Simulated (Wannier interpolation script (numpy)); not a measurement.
# CuAu: spin Hall effect against filling

CuAu, trigonal, space group R3̄m (No. 166), with a = 2.886 Å and c = 12.769 Å. The run is a PBE calculation with spin–orbit coupling in the unnamed code; Wannier functions (6 × 6 × 6 k-points) carry it to the 54 × 54 × 54 points of the sum, with Fermi occupations at 100 K. σ^z_xy is the flow along x of spin along z, driven by a field along y. Values are in (ħ/e) S/cm and double in the other common unit, ħ/2e. Here x lies along a and z along c.

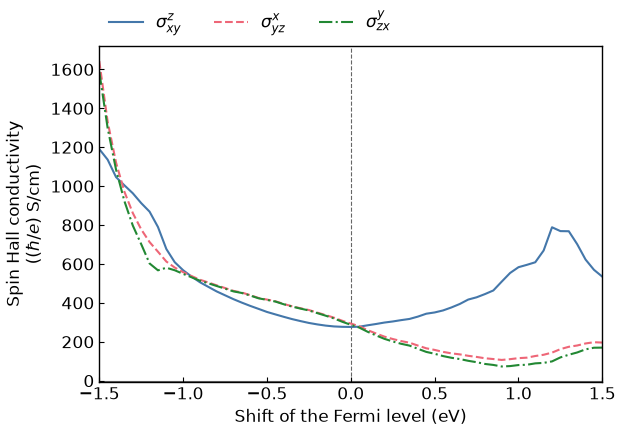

At the Fermi level the component σ^z_xy is 276 (ħ/e) S/cm. Moving the Fermi level by 0.1 eV either way leaves it at 276 to 285 (ħ/e) S/cm. σ^z_xy keeps its sign over the range shown. σ^z_xy lies farthest from zero at −1.50 eV, the edge of the range, with 1190 (ħ/e) S/cm. Other potentials or Wannier functions can move such values by a tenth or more. Small kinks in the curve can come from the finite mesh. The other components shown are σ^x_yz = 294 and σ^y_zx = 287 (ħ/e) S/cm at the Fermi level. Shifting the Fermi level leaves the bands as they are, which real doping does only roughly. The sum holds the intrinsic contribution only, without scattering. Whether CuAu takes this structure at room conditions isn't tested here.

Cost of the run (Wannier interpolation script, sums over meshes up to 54×54×54, PBE, spin-orbit, CuAu, 2 atoms, k-mesh 6×6×6, cutoff 420 eV): 85 s of wall time on 4 threads of Intel Xeon Platinum 8488C (Sapphire Rapids), shared host. The earlier runs whose files it reads are not counted.
